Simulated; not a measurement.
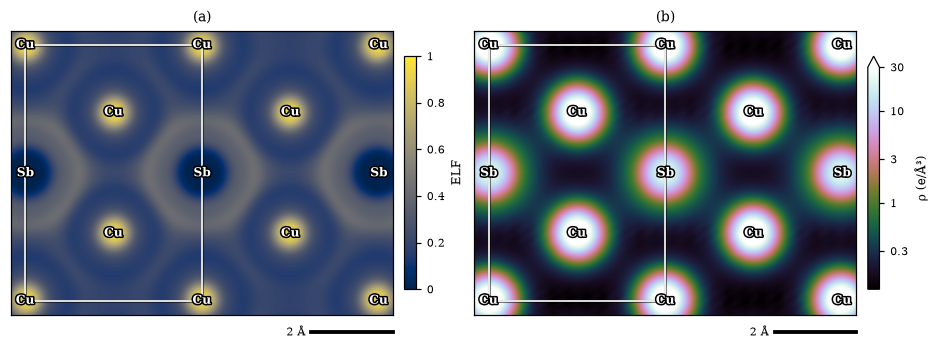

The picture shows: Cu3Sb. (a) ELF; (b) valence electron density on the (010) plane of the conventional cell.

Space group Immm; a structure from a database of computed crystals, not necessarily the ambient phase; changed on purpose from its base cell (mode 8 frozen in at -0.080 Å, normal strain along y +0.0233); computed pressure about −2 GPa in this cell; computed without spin polarisation.

The calculation used an electronic-structure code, DFT PBEsol, scalar-relativistic, plane waves, PAW.

The density is the valence pseudo-density of a PAW calculation; it isn't the true density close to the nuclei.

> What do the fields say about this system?

The plane passes through Cu and Sb nuclei.
Cu–Sb (2.63 Å): ρ at the midpoint is about 0.34 e/Å³; the ELF is about 0.40 at the midpoint.
Cu–Cu (2.72 Å): ρ at the midpoint is about 0.2 e/Å³; the ELF is about 0.20 at the midpoint; no shared electron pair shows on this line.
Cu–Cu (2.97 Å): the density is about 0.17 e/Å³ at the midpoint; the ELF is about 0.20 at the midpoint; no shared electron pair shows on this line.
Between the atoms the lowest density in this plane is 0.12 e/Å³.
The features right at Cu lie inside the PAW spheres, where the map follows smoothed inner orbitals and isn't to be read closely.

> Does the calculation make it a metal, or give it a gap?

It is gapless in this calculation (a metal or semimetal).

The PBEsol single point behind this (4 atoms in its input) needed 32 s on 2 threads of Intel Xeon Platinum 8259CL (Skylake/Cascade Lake), with a peak memory of 0.94 GiB. The command was `dft run input.yaml --threads 2 --pin off --max-ram 4096MiB --backend cpu --events-out ev --progress --plain --runs-dir out`. The host was shared with other jobs. The program was a development build.
